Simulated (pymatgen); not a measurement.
# Site occupancy in a powder pattern: Er for Dy in Dy₂SO₂

Dy₂SO₂ in the trigonal space group P3̄m1, a = 3.785 Å and c = 6.583 Å (computed by DFT). Kinematic patterns for neutrons of 2.41 Å, with 40 % of the Dy atoms replaced at random by Er. Each pattern is scaled to its strongest line.

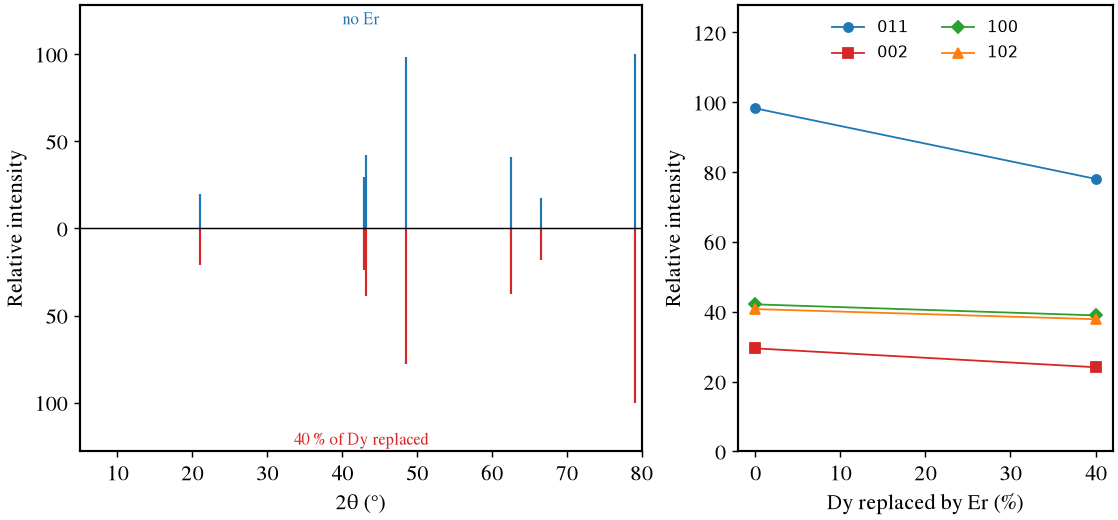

(011) at 48.49° changes most, from 98 % of the strongest line to 78 %. The cell was kept fixed, so the lines stay where they are; in a real solid solution the lattice constants would change too and shift them. Whether Dy₂SO₂ takes this structure at room conditions isn't tested here.

Run times and hardware (pymatgen, neutron powder pattern, Dy2SO2): 2 runs, 4.3 to 5.8 s each, on 1 thread of Arm Neoverse N1, shared host.
